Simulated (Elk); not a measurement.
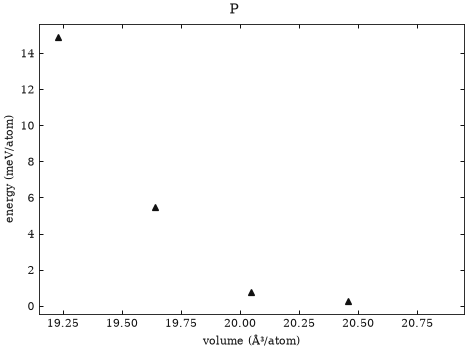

Plotted: energy against volume for P, space group Cmce (No. 64).

Cell as given: a = 5.708 Å, b = 5.708 Å, c = 4.544 Å, α = 90.00°, β = 90.00°, γ = 146.44°; 4 atoms.

How it was computed, with Elk 11.2.3 (patched build): all-electron LAPW DFT, no spin polarisation; energies at scaled volumes of the given cell, shape and fractions fixed, counted from the fit's minimum, third-order Birch-Murnaghan fit. Level: PBEsol.

```json
{"setting": "k mesh", "value": "8×8×6"}
{"setting": "occupations", "value": "Fermi–Dirac"}
{"setting": "smearing width", "value": "0.05 eV"}
{"setting": "potentials", "value": "APW+lo converged"}
{"setting": "program settings", "value": "rgkmax 10"}
```

The point at volume 20.87 Å³/atom is left out of the plot. What does the calculation give there?

```json
{"volume (Å³/atom)": "20.87", "energy (meV/atom)": "3.56"}
```

Note: shape and atomic fractions are frozen while scaling, which makes layered, chain and framework solids too stiff.

Time and hardware: the PBEsol equation of state behind this (4 atoms in its input) took 68 min of wall time on 4 threads of Intel Xeon Platinum 8259CL (Skylake/Cascade Lake). Command: `OMP_NUM_THREADS=4 elk`. The host was shared, so the time is rough.
